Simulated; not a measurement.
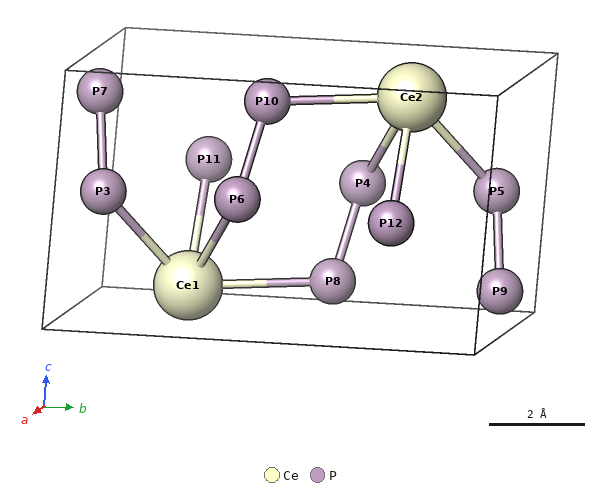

**Figure 1.** The starting structure (ball-and-stick view of the cell of the calculation, seen slightly off an axis; atoms are numbered from 1 in the order of the input).

**CeP₅: geometry relaxation (part 1 of 2)**

- system: CeP₅ (P2₁/m, 12 atoms in the cell)
- method: DFT r2SCAN, scalar-relativistic, plane waves, PAW, no spin polarisation

The structure derives from an entry of the Crystallography Open Database. Figures and captions count atoms from 1; the log counts them from 0 in places.

**Input**
```yaml
crystal:
  lattice:
    - [4.5902714447, 0.0, -0.2345278235]
    - [0.0, 9.5696887025, 0.0]
    - [-1.5277365091, 0.0, 5.3477315388]
  atoms:
    - { symbol: Ce, position: [0.404515265, 0.25, 0.0965268762] }
    - { symbol: Ce, position: [0.595484735, 0.75, 0.9034731238] }
    - { symbol: P, position: [0.8661816966, 0.0950274057, 0.5196483811] }
    - { symbol: P, position: [0.1338183034, 0.5950274057, 0.4803516189] }
    - { symbol: P, position: [0.1338183034, 0.9049725943, 0.4803516189] }
    - { symbol: P, position: [0.8661816966, 0.4049725943, 0.5196483811] }
    - { symbol: P, position: [0.7885041631, 0.0565599572, 0.8893313582] }
    - { symbol: P, position: [0.2114958369, 0.5565599572, 0.1106686418] }
    - { symbol: P, position: [0.2114958369, 0.9434400428, 0.1106686418] }
    - { symbol: P, position: [0.7885041631, 0.4434400428, 0.8893313582] }
    - { symbol: P, position: [0.2393790914, 0.25, 0.5555587615] }
    - { symbol: P, position: [0.7606209086, 0.75, 0.4444412385] }
basis:
  ecutwfc: 500
  ecutrho_ratio: 4
kpoints:
  mp_grid: { grid: [6, 4, 6] }
hamiltonian:
  xc: r2scan
scf:
  occupations: { method: gaussian, width: 0.05 }
output:
  forces: true
  stress: true
  eigenvalues: true
relax:
  f_tol: 0.02
  max_steps: 40
  cell: { stress_tol: 0.2, fix: [volume] }
```

Hardware: 4 threads of Arm Neoverse V1, 24 GiB of memory available, shared host.

Launched with:
```bash
dft run input.yaml --threads 4 --pin off --max-ram 8192MiB --backend cpu --events-out ev --progress --plain --runs-dir out
```

**What the program printed**
```
band count auto-derived: 56 (N_el = 74.0; filled up to band 37; 49 by the electrons, moments and atoms)
Engine: dft, aarch64-unknown-linux-gnu
Pseudopotentials: kind: paw
Pseudopotential: Ce, paw, valence charge 12, recommended cutoff 500 eV (meta_gga), Ce.paw
Pseudopotential: P, paw, valence charge 5, recommended cutoff 500 eV (meta_gga), P.paw
Functional definition: r2SCAN
  parameter k0 = 0.174
  parameter k1 = 0.065
  parameter a1 = 4.9479
  exchange = r2scan_x(k0 = k0, k1 = k1, a1 = a1)
  correlation = r2scan_c
this run first makes a single point of its starting geometry, whose open f shells choose their order, for its own SCFs to start from. `scf.lower_state_search: off` leaves that single point out
Crystal: 12 atoms, lattice volume = 231.484 Å³
Basis set: ecut = 500 eV, 5863 PW (Γ), exchange–correlation on 144×288×180 points (64 copies of the dense FFT grid, shifted against one another)
Bands: 56, of which v1, the nominal top of the filled ones, is band 37 counted from 1 (36 counted from 0)
Symmetry: 4 space group operations
Space group: P21/m (ITA 11), of the structure as read, at distance tolerance 6.1e-5 Å
k-points: 60 of 144
Non-local potential: Ce, projectors of the file, l = 0: 3, l = 1: 2, l = 2: 2, l = 3: 3
Non-local potential: P, projectors of the file, l = 0: 2, l = 1: 2, l = 2: 2
PAW form: soft (Blöchl's): semilocal exchange-correlation on the pseudo side does not see the compensation charge
PAW frozen core: Ce, regenerated for the run's functional (the file was generated under x = pbe(κ = 0.804, μ = 0.2195149727645171), c = pbe(β = 0.06672455060314922))
PAW frozen core: P, regenerated for the run's functional (the file was generated under x = pbe(κ = 0.804, μ = 0.2195149727645171), c = pbe(β = 0.06672455060314922))
PAW one-centre angular grid: Ce, 2702 points (default); XC on 160 Gauss nodes
PAW one-centre angular grid: P, 302 points (default); XC on 160 Gauss nodes
Initial density: superposition of atomic densities (chi_scale 0.1, normalization cell, long waves kept (reshape's long-wave potential 0.00 eV rms))
Initial wavefunctions: pseudopotential atomic-orbital guess
Functional: x = r2scan, c = r2scan; τ floored in thin density (d = 2e-4 eV/Å³)
SCF iter   1: F=—  HF=-20781.756330 eV  |F-HF|=—  |Δ(HF+E_count)|=         —  Δρ=9.58e-2  dr2=1.11e1  dr2_τ=1.18e-1  ethr=3.10e-3  ⟨swp⟩=8.9  Hψ=19157  notcnv=0  defer=11
preconditioner: auto → Kerker (q_TF=auto, 2.256 Å⁻¹)  [metal: Δε(μ)=0.015 eV  Ē_g=8.497 eV  σ=0.050 eV  W_gap=0.16  n_scr=42 (ndim 8)  ℏωp=18.6 eV  f_vac=0.001  D(μ)=6.64/eV (n_scr^D=42)]
SCF iter   2: F=—  HF=-20778.323879 eV  |F-HF|=—  |Δ(HF+E_count)|=    3.43e0  Δρ=4.87e-2  dr2=3.12e0  dr2_τ=3.51e-1  ethr=3.10e-3  ⟨swp⟩=4.5  Hψ=8635  notcnv=0  defer=335
SCF iter   3: F=—  HF=-20778.669925 eV  |F-HF|=—  |Δ(HF+E_count)|=   3.46e-1  Δρ=8.65e-3  dr2=3.06e-1  dr2_τ=7.14e-3  ethr=3.10e-3  ⟨swp⟩=4.4  Hψ=7602  notcnv=0  defer=325
SCF iter   4: F=—  HF=-20778.194174 eV  |F-HF|=—  |Δ(HF+E_count)|=   4.76e-1  Δρ=2.68e-3  dr2=3.58e-2  dr2_τ=1.27e-3  ethr=4.13e-4  ⟨swp⟩=4.0  Hψ=7668  notcnv=0  defer=280
SCF iter   5: F=—  HF=-20778.083910 eV  |F-HF|=—  |Δ(HF+E_count)|=   1.10e-1  Δρ=7.42e-4  dr2=2.89e-3  dr2_τ=1.40e-4  ethr=4.84e-5  ⟨swp⟩=3.0  Hψ=7146  notcnv=0  defer=286
SCF iter   6: F=—  HF=-20778.079493 eV  |F-HF|=—  |Δ(HF+E_count)|=         —  Δρ=2.91e-3  dr2=5.97e-3  dr2_τ=6.23e-4  ethr=3.90e-6  ⟨swp⟩=3.1  Hψ=7009  notcnv=0  defer=274
Mixer restart at iter 6: flushing history
iteration 6: the lowest order of the open f orbitals that was found in this iteration's bands is taken; no other order was found there
SCF iter   7: F=—  HF=-20778.095869 eV  |F-HF|=—  |Δ(HF+E_count)|=   1.64e-2  Δρ=4.98e-4  dr2=3.00e-4  dr2_τ=1.56e-5  ethr=3.90e-6  ⟨swp⟩=2.3  Hψ=6533  notcnv=0  defer=270
SCF iter   8: F=—  HF=-20778.096077 eV  |F-HF|=—  |Δ(HF+E_count)|=         —  Δρ=1.21e-4  dr2=2.91e-5  dr2_τ=4.30e-6  ethr=4.06e-7  ⟨swp⟩=2.3  Hψ=6437  notcnv=0  defer=271
Mixer restart at iter 8: flushing history
SCF iter   9: F=—  HF=-20778.096101 eV  |F-HF|=—  |Δ(HF+E_count)|=   2.37e-5  Δρ=4.88e-5  dr2=8.65e-6  dr2_τ=1.03e-7  ethr=3.94e-8  ⟨swp⟩=2.5  Hψ=5556  notcnv=0  defer=271
SCF iter  10: F=—  HF=-20778.096093 eV  |F-HF|=—  |Δ(HF+E_count)|=   7.27e-6  Δρ=1.90e-5  dr2=1.17e-6  dr2_τ=2.05e-7  ethr=1.17e-8  ⟨swp⟩=2.3  Hψ=5691  notcnv=0  defer=271
SCF iter  11: F=—  HF=-20778.096093 eV  |F-HF|=—  |Δ(HF+E_count)|=   1.92e-7  Δρ=4.11e-6  dr2=5.15e-8  dr2_τ=1.41e-9  ethr=1.59e-9  ⟨swp⟩=3.5  Hψ=7014  notcnv=0  defer=271
SCF iter  12: F=-20778.096094 eV  HF=-20778.096093 eV  |F-HF|=6.66e-8  |Δ(HF+E_count)|=   3.32e-9  Δρ=5.76e-6  dr2=3.57e-8  dr2_τ=2.18e-9  ethr=6.96e-11  ⟨swp⟩=1.1  Hψ=8942  notcnv=0
SCF 1 converged in 12 iterations: F = -20778.096094 eV  dr2 = 3.57e-8
  greatest PAW one-centre occupation: 0.945 electrons in one spin orbital (limit 2), on the Ce atom at site 1 (counted from 0), in its partial waves of l = 0
this run first made a single point of its starting geometry. It occupied open shells automatically (`scf.initial_density.shell_occupations`). This run's own SCFs start from that state's density.
Initial density: read from a saved state, or passed on in memory by an earlier SCF of this step, an earlier step, the calling program or the single point that the run made first
iter 1 solved again at ethr=2.93e-6 eV; its pass at ethr=3.10e-3 eV (dr2=2.17e-3 eV) is discarded
SCF iter   1: F=—  HF=-20778.096017 eV  |F-HF|=—  |Δ(HF+E_count)|=         —  Δρ=5.97e-6  dr2=4.09e-8  dr2_τ=3.30e-9  ethr=2.93e-6  ⟨swp⟩=3.0  Hψ=27365  notcnv=0
eigensolver tolerance schedule: the retry pair's looser diagonalisation over-reported the residual by 52951.61 of it (diagonalisation noise at an unbounded share of the residual, at the tolerance the schedule requests for it); recorded, not acted on — ethr = c·dr2/N_el stays at c = 1.0e-1
preconditioner: auto → Kerker (q_TF=auto, 2.256 Å⁻¹)  [metal: Δε(μ)=0.004 eV  Ē_g=9.376 eV  σ=0.050 eV  W_gap=0.05  n_scr=42 (ndim 8)  ℏωp=20.4 eV  f_vac=0.001  D(μ)=10.81/eV (n_scr^D=92)]
SCF iter   2: F=—  HF=-20778.096094 eV  |F-HF|=—  |Δ(HF+E_count)|=   7.65e-5  Δρ=4.95e-6  dr2=5.84e-8  dr2_τ=1.29e-9  ethr=5.53e-11  ⟨swp⟩=14.1  Hψ=20186  notcnv=0
SCF iter   3: F=—  HF=-20778.096094 eV  |F-HF|=—  |Δ(HF+E_count)|=   7.45e-8  Δρ=1.09e-5  dr2=3.52e-7  dr2_τ=2.14e-9  ethr=5.53e-11  ⟨swp⟩=2.0  Hψ=5668  notcnv=0  recentre
SCF iter   4: F=-20778.096094 eV  HF=-20778.096094 eV  |F-HF|=1.32e-8  |Δ(HF+E_count)|=   1.24e-8  Δρ=3.01e-6  dr2=2.55e-8  dr2_τ=6.71e-10  ethr=5.53e-11  ⟨swp⟩=2.9  Hψ=11502  notcnv=0
SCF 2 converged in 4 iterations: F = -20778.096094 eV  dr2 = 2.55e-8
relax step   1: F+E_penalty+E_count = -20778.09609360 eV  Δ(F+E_penalty+E_count) = +0.000e0 eV  max|allowed force component| = 3.448e-1 eV/Å  Δτ_max = 0.0000 Å  P = -0.574 GPa  Ω = 231.484 Å³  fix = [volume]  reactions: volume -0.574 GPa  (4 SCF iters, dr2 threshold 1.00e-7 eV, accepted)
Basis set: ecut = 500 eV, 5857 PW (Γ), exchange–correlation on 144×288×180 points (64 copies of the dense FFT grid, shifted against one another)
Initial density: handed on by an earlier stage of this run
Initial wavefunctions: those handed on with the density
iter 1 solved again at ethr=8.70e-6 eV; its pass at ethr=3.10e-3 eV (dr2=6.44e-3 eV) is discarded
SCF iter   1: F=—  HF=-20778.107618 eV  |F-HF|=—  |Δ(HF+E_count)|=         —  Δρ=1.63e-3  dr2=6.76e-3  dr2_τ=4.20e-2  ethr=8.70e-6  ⟨swp⟩=2.7  Hψ=18413  notcnv=0
preconditioner: auto → Kerker (q_TF=auto, 2.256 Å⁻¹)  [metal: Δε(μ)=0.001 eV  Ē_g=9.409 eV  σ=0.050 eV  W_gap=0.01  n_scr=42 (ndim 8)  ℏωp=20.4 eV  f_vac=0.001  D(μ)=10.84/eV (n_scr^D=92)]
SCF iter   2: F=—  HF=-20778.121096 eV  |F-HF|=—  |Δ(HF+E_count)|=   1.35e-2  Δρ=2.07e-3  dr2=1.13e-2  dr2_τ=1.26e-4  ethr=8.70e-6  ⟨swp⟩=2.0  Hψ=6699  notcnv=0
SCF iter   3: F=—  HF=-20778.120537 eV  |F-HF|=—  |Δ(HF+E_count)|=   5.60e-4  Δρ=1.13e-3  dr2=4.02e-3  dr2_τ=5.51e-5  ethr=8.70e-6  ⟨swp⟩=2.0  Hψ=4484  notcnv=0
SCF iter   4: F=—  HF=-20778.120424 eV  |F-HF|=—  |Δ(HF+E_count)|=   1.12e-4  Δρ=4.69e-4  dr2=7.03e-4  dr2_τ=9.94e-6  ethr=5.43e-6  ⟨swp⟩=1.0  Hψ=3361  notcnv=0
SCF iter   5: F=—  HF=-20778.120494 eV  |F-HF|=—  |Δ(HF+E_count)|=   7.01e-5  Δρ=1.27e-4  dr2=5.27e-5  dr2_τ=1.44e-6  ethr=9.50e-7  ⟨swp⟩=2.6  Hψ=4292  notcnv=0
SCF iter   6: F=—  HF=-20778.120503 eV  |F-HF|=—  |Δ(HF+E_count)|=   8.79e-6  Δρ=3.97e-5  dr2=5.40e-6  dr2_τ=1.17e-7  ethr=7.13e-8  ⟨swp⟩=2.8  Hψ=5710  notcnv=0
SCF iter   7: F=-20778.120504 eV  HF=-20778.120504 eV  |F-HF|=3.57e-9  |Δ(HF+E_count)|=   6.08e-7  Δρ=1.36e-5  dr2=5.45e-7  dr2_τ=1.57e-8  ethr=1.62e-9  ⟨swp⟩=6.3  Hψ=16476  notcnv=0
SCF 3 converged in 7 iterations: F = -20778.120504 eV  dr2 = 5.45e-7
relax step   2: F+E_penalty+E_count = -20778.12050368 eV  Δ(F+E_penalty+E_count) = -2.441e-2 eV  max|allowed force component| = 1.431e-1 eV/Å  Δτ_max = 0.0198 Å  P = +0.141 GPa  Ω = 231.484 Å³  fix = [volume]  reactions: volume +0.141 GPa  (7 SCF iters, dr2 threshold 1.20e-6 eV, accepted)
iter 1 solved again at ethr=1.49e-5 eV; its pass at ethr=3.10e-3 eV (dr2=1.10e-2 eV) is discarded
SCF iter   1: F=—  HF=-20778.105080 eV  |F-HF|=—  |Δ(HF+E_count)|=         —  Δρ=2.04e-3  dr2=1.14e-2  dr2_τ=1.01e-1  ethr=1.49e-5  ⟨swp⟩=3.5  Hψ=17923  notcnv=0
preconditioner: auto → Kerker (q_TF=auto, 2.256 Å⁻¹)  [metal: Δε(μ)=0.001 eV  Ē_g=9.428 eV  σ=0.050 eV  W_gap=0.01  n_scr=42 (ndim 8)  ℏωp=20.4 eV  f_vac=0.001  D(μ)=11.20/eV (n_scr^D=100)]
SCF iter   2: F=—  HF=-20778.129410 eV  |F-HF|=—  |Δ(HF+E_count)|=   2.43e-2  Δρ=2.35e-3  dr2=1.55e-2  dr2_τ=1.65e-4  ethr=1.49e-5  ⟨swp⟩=2.0  Hψ=6718  notcnv=0
SCF iter   3: F=—  HF=-20778.128818 eV  |F-HF|=—  |Δ(HF+E_count)|=   5.93e-4  Δρ=1.68e-3  dr2=9.25e-3  dr2_τ=9.47e-5  ethr=1.49e-5  ⟨swp⟩=2.0  Hψ=4514  notcnv=0
SCF iter   4: F=—  HF=-20778.128176 eV  |F-HF|=—  |Δ(HF+E_count)|=   6.41e-4  Δρ=5.83e-4  dr2=1.21e-3  dr2_τ=1.88e-5  ethr=1.25e-5  ⟨swp⟩=1.3  Hψ=3407  notcnv=0
SCF iter   5: F=—  HF=-20778.128113 eV  |F-HF|=—  |Δ(HF+E_count)|=   6.32e-5  Δρ=1.71e-4  dr2=1.07e-4  dr2_τ=2.18e-6  ethr=1.63e-6  ⟨swp⟩=1.3  Hψ=3430  notcnv=0
SCF iter   6: F=—  HF=-20778.128196 eV  |F-HF|=—  |Δ(HF+E_count)|=   8.27e-5  Δρ=4.65e-5  dr2=4.50e-6  dr2_τ=2.67e-7  ethr=1.44e-7  ⟨swp⟩=3.0  Hψ=6064  notcnv=0
SCF iter   7: F=-20778.128197 eV  HF=-20778.128197 eV  |F-HF|=2.58e-7  |Δ(HF+E_count)|=   7.74e-7  Δρ=1.92e-5  dr2=6.88e-7  dr2_τ=4.42e-8  ethr=1.62e-9  ⟨swp⟩=8.9  Hψ=16622  notcnv=0
SCF 4 converged in 7 iterations: F = -20778.128197 eV  dr2 = 6.88e-7
relax step   3: F+E_penalty+E_count = -20778.12819682 eV  Δ(F+E_penalty+E_count) = -7.693e-3 eV  max|allowed force component| = 3.836e-2 eV/Å  Δτ_max = 0.0250 Å  P = +0.663 GPa  Ω = 231.484 Å³  fix = [volume]  reactions: volume +0.663 GPa  (7 SCF iters, dr2 threshold 1.20e-6 eV, accepted)
Basis set: ecut = 500 eV, 5847 PW (Γ), exchange–correlation on 144×288×180 points (64 copies of the dense FFT grid, shifted against one another)
iter 1 solved again at ethr=1.36e-6 eV; its pass at ethr=3.10e-3 eV (dr2=1.01e-3 eV) is discarded
SCF iter   1: F=—  HF=-20778.128303 eV  |F-HF|=—  |Δ(HF+E_count)|=         —  Δρ=7.12e-4  dr2=1.05e-3  dr2_τ=3.56e-3  ethr=1.36e-6  ⟨swp⟩=3.2  Hψ=18140  notcnv=0
preconditioner: auto → Kerker (q_TF=auto, 2.256 Å⁻¹)  [metal: Δε(μ)=0.015 eV  Ē_g=9.415 eV  σ=0.050 eV  W_gap=0.16  n_scr=42 (ndim 8)  ℏωp=20.4 eV  f_vac=0.001  D(μ)=11.49/eV (n_scr^D=100)]
SCF iter   2: F=—  HF=-20778.129731 eV  |F-HF|=—  |Δ(HF+E_count)|=   1.43e-3  Δρ=6.82e-4  dr2=1.26e-3  dr2_τ=1.45e-5  ethr=1.36e-6  ⟨swp⟩=2.0  Hψ=6211  notcnv=0
SCF iter   3: F=—  HF=-20778.129813 eV  |F-HF|=—  |Δ(HF+E_count)|=   8.13e-5  Δρ=8.37e-4  dr2=2.09e-3  dr2_τ=1.58e-5  ethr=1.36e-6  ⟨swp⟩=2.5  Hψ=5445  notcnv=0
SCF iter   4: F=—  HF=-20778.129701 eV  |F-HF|=—  |Δ(HF+E_count)|=   1.11e-4  Δρ=1.46e-4  dr2=5.37e-5  dr2_τ=6.58e-7  ethr=1.36e-6  ⟨swp⟩=2.0  Hψ=4031  notcnv=0
SCF iter   5: F=—  HF=-20778.129790 eV  |F-HF|=—  |Δ(HF+E_count)|=   8.84e-5  Δρ=4.96e-5  dr2=5.35e-6  dr2_τ=2.25e-7  ethr=7.25e-8  ⟨swp⟩=3.0  Hψ=6172  notcnv=0
SCF iter   6: F=—  HF=-20778.129792 eV  |F-HF|=—  |Δ(HF+E_count)|=   2.13e-6  Δρ=1.83e-5  dr2=6.77e-7  dr2_τ=7.39e-8  ethr=7.23e-9  ⟨swp⟩=3.0  Hψ=6008  notcnv=0
SCF iter   7: F=—  HF=-20778.129792 eV  |F-HF|=—  |Δ(HF+E_count)|=   3.20e-7  Δρ=1.03e-5  dr2=2.36e-7  dr2_τ=6.13e-9  ethr=9.14e-10  ⟨swp⟩=3.0  Hψ=5992  notcnv=0
SCF iter   8: F=-20778.129792 eV  HF=-20778.129792 eV  |F-HF|=2.13e-8  |Δ(HF+E_count)|=   4.38e-8  Δρ=4.46e-6  dr2=4.70e-8  dr2_τ=8.56e-10  ethr=1.50e-10  ⟨swp⟩=6.8  Hψ=13836  notcnv=0
SCF 5 converged in 8 iterations: F = -20778.129792 eV  dr2 = 4.70e-8
relax step   4: F+E_penalty+E_count = -20778.12979227 eV  Δ(F+E_penalty+E_count) = -1.595e-3 eV  max|allowed force component| = 3.898e-2 eV/Å  Δτ_max = 0.0099 Å  P = +0.777 GPa  Ω = 231.484 Å³  energy of the carried Pulay correction = +1.095e-17 eV  fix = [volume]  reactions: volume +0.777 GPa  (8 SCF iters, dr2 threshold 1.11e-7 eV, accepted)
iter 1 solved again at ethr=4.55e-6 eV; its pass at ethr=3.10e-3 eV (dr2=3.37e-3 eV) is discarded
SCF iter   1: F=—  HF=-20778.127172 eV  |F-HF|=—  |Δ(HF+E_count)|=         —  Δρ=1.13e-3  dr2=3.46e-3  dr2_τ=1.48e-2  ethr=4.55e-6  ⟨swp⟩=2.5  Hψ=16036  notcnv=0
preconditioner: auto → Kerker (q_TF=auto, 2.256 Å⁻¹)  [metal: Δε(μ)=0.014 eV  Ē_g=9.413 eV  σ=0.050 eV  W_gap=0.16  n_scr=42 (ndim 8)  ℏωp=20.4 eV  f_vac=0.001  D(μ)=11.22/eV (n_scr^D=100)]
SCF iter   2: F=—  HF=-20778.131235 eV  |F-HF|=—  |Δ(HF+E_count)|=   4.06e-3  Δρ=1.69e-3  dr2=8.93e-3  dr2_τ=8.11e-5  ethr=4.55e-6  ⟨swp⟩=2.0  Hψ=6624  notcnv=0  recentre
SCF iter   3: F=—  HF=-20778.130732 eV  |F-HF|=—  |Δ(HF+E_count)|=   5.02e-4  Δρ=7.42e-4  dr2=1.58e-3  dr2_τ=1.41e-5  ethr=4.55e-6  ⟨swp⟩=2.0  Hψ=4409  notcnv=0
SCF iter   4: F=—  HF=-20778.130629 eV  |F-HF|=—  |Δ(HF+E_count)|=   1.03e-4  Δρ=3.42e-4  dr2=3.73e-4  dr2_τ=4.86e-6  ethr=2.13e-6  ⟨swp⟩=1.0  Hψ=3361  notcnv=0
SCF iter   5: F=—  HF=-20778.130615 eV  |F-HF|=—  |Δ(HF+E_count)|=   1.41e-5  Δρ=1.03e-4  dr2=1.84e-5  dr2_τ=1.11e-6  ethr=5.04e-7  ⟨swp⟩=2.0  Hψ=5450  notcnv=0
SCF iter   6: F=—  HF=-20778.130691 eV  |F-HF|=—  |Δ(HF+E_count)|=   7.60e-5  Δρ=3.22e-5  dr2=3.16e-6  dr2_τ=3.26e-7  ethr=2.48e-8  ⟨swp⟩=3.0  Hψ=6203  notcnv=0
SCF iter   7: F=—  HF=-20778.130692 eV  |F-HF|=—  |Δ(HF+E_count)|=   9.76e-7  Δρ=2.26e-5  dr2=1.03e-6  dr2_τ=1.22e-8  ethr=4.27e-9  ⟨swp⟩=3.0  Hψ=5809  notcnv=0
SCF iter   8: F=-20778.130692 eV  HF=-20778.130692 eV  |F-HF|=1.56e-8  |Δ(HF+E_count)|=   1.46e-7  Δρ=4.34e-6  dr2=4.28e-8  dr2_τ=1.37e-9  ethr=1.28e-10  ⟨swp⟩=6.0  Hψ=17000  notcnv=0
SCF 6 converged in 8 iterations: F = -20778.130692 eV  dr2 = 4.28e-8
relax step   5: F+E_penalty+E_count = -20778.13069191 eV  Δ(F+E_penalty+E_count) = -8.996e-4 eV  max|allowed force component| = 1.103e-2 eV/Å  Δτ_max = 0.0094 Å  P = +0.808 GPa  Ω = 231.484 Å³  energy of the carried Pulay correction = +2.190e-17 eV  fix = [volume]  reactions: volume +0.808 GPa  (8 SCF iters, dr2 threshold 9.50e-8 eV, accepted)
Initial wavefunctions: pseudopotential atomic-orbital guess (no wavefunctions were taken with the density)
iter 1 solved again at ethr=3.36e-6 eV; its pass at ethr=3.10e-3 eV (dr2=2.49e-3 eV) is discarded
SCF iter   1: F=—  HF=-20778.130648 eV  |F-HF|=—  |Δ(HF+E_count)|=         —  Δρ=1.25e-5  dr2=6.59e-8  dr2_τ=2.07e-7  ethr=3.36e-6  ⟨swp⟩=3.0  Hψ=27441  notcnv=0
eigensolver tolerance schedule: the retry pair's looser diagonalisation over-reported the residual by 37763.06 of it (diagonalisation noise at an unbounded share of the residual, at the tolerance the schedule requests for it); recorded, not acted on — ethr = c·dr2/N_el stays at c = 1.0e-1
preconditioner: auto → Kerker (q_TF=auto, 2.256 Å⁻¹)  [metal: Δε(μ)=0.014 eV  Ē_g=9.406 eV  σ=0.050 eV  W_gap=0.15  n_scr=42 (ndim 8)  ℏωp=20.4 eV  f_vac=0.001  D(μ)=11.54/eV (n_scr^D=104)]
SCF iter   2: F=—  HF=-20778.130698 eV  |F-HF|=—  |Δ(HF+E_count)|=   5.00e-5  Δρ=6.76e-6  dr2=3.65e-8  dr2_τ=2.04e-8  ethr=8.90e-11  ⟨swp⟩=5.0  Hψ=9412  notcnv=0
SCF iter   3: F=—  HF=-20778.130698 eV  |F-HF|=—  |Δ(HF+E_count)|=   7.75e-8  Δρ=5.85e-6  dr2=8.51e-8  dr2_τ=4.69e-9  ethr=4.93e-11  ⟨swp⟩=2.5  Hψ=5638  notcnv=0  recentre
SCF iter   4: F=—  HF=-20778.130698 eV  |F-HF|=—  |Δ(HF+E_count)|=   1.38e-8  Δρ=2.75e-6  dr2=2.28e-8  dr2_τ=8.28e-10  ethr=4.93e-11  ⟨swp⟩=2.9  Hψ=5780  notcnv=0
SCF iter   5: F=-20778.130698 eV  HF=-20778.130698 eV  |F-HF|=1.39e-9  |Δ(HF+E_count)|=   2.06e-9  Δρ=1.00e-6  dr2=1.32e-9  dr2_τ=4.15e-10  ethr=2.59e-12  ⟨swp⟩=7.0  Hψ=17146  notcnv=0
SCF 7 converged in 5 iterations: F = -20778.130698 eV  dr2 = 1.32e-9
relax step   6: F+E_penalty+E_count = -20778.13069771 eV  Δ(F+E_penalty+E_count) = -5.799e-6 eV  max|allowed force component| = 1.099e-2 eV/Å  Δτ_max = 0.0000 Å  P = +0.808 GPa  Ω = 231.484 Å³  fix = [volume]  reactions: volume +0.808 GPa  stress off target by 6.91e-2 GPa on what of the cell is left free  SCF on the basis re-selected at this cell (its energy is not comparable with the rows above)  (5 SCF iters)
```
